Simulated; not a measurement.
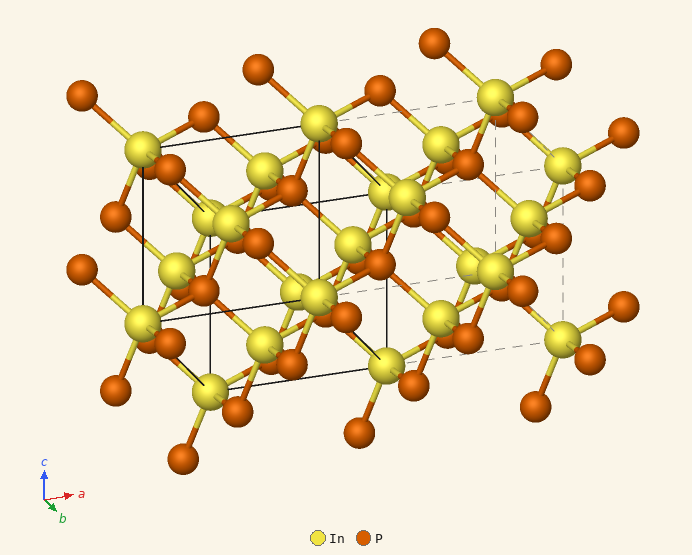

Drawn in the ball-and-stick manner and seen from a general direction. One conventional unit cell is drawn solid; the view covers 2×1×1 cells. A few atoms beyond the faces are included. Cell: a = 5.960 Å, b = 5.960 Å, c = 5.960 Å, α = 90.00°, β = 90.00°, γ = 90.00°.

Characterise what is shown.

- It has the composition InP.
- The atoms follow space group F-43m (No. 216); the Bravais lattice is face-centred cubic.
- In terms of structure types, this is zinc blende (sphalerite type).
- The cell has 8 atoms, namely 4 In, 4 P.
- Each In atom has four P in a tetrahedral arrangement at about 2.6 Å around it. About every P there are four In in a tetrahedral arrangement at about 2.6 Å.
- The bonds build a three-dimensional framework.

It goes back to a structure listed in the Materials Project. Earlier steps of the study may have refined or changed the cell and positions. A calculation with the program used it as input.

Timing: the run behind this (2 atoms in its input) needed 7.6 s on 8 threads of AMD EPYC (Zen 3), with a peak memory of 0.42 GiB. The host was shared with other jobs. The program was a development build.
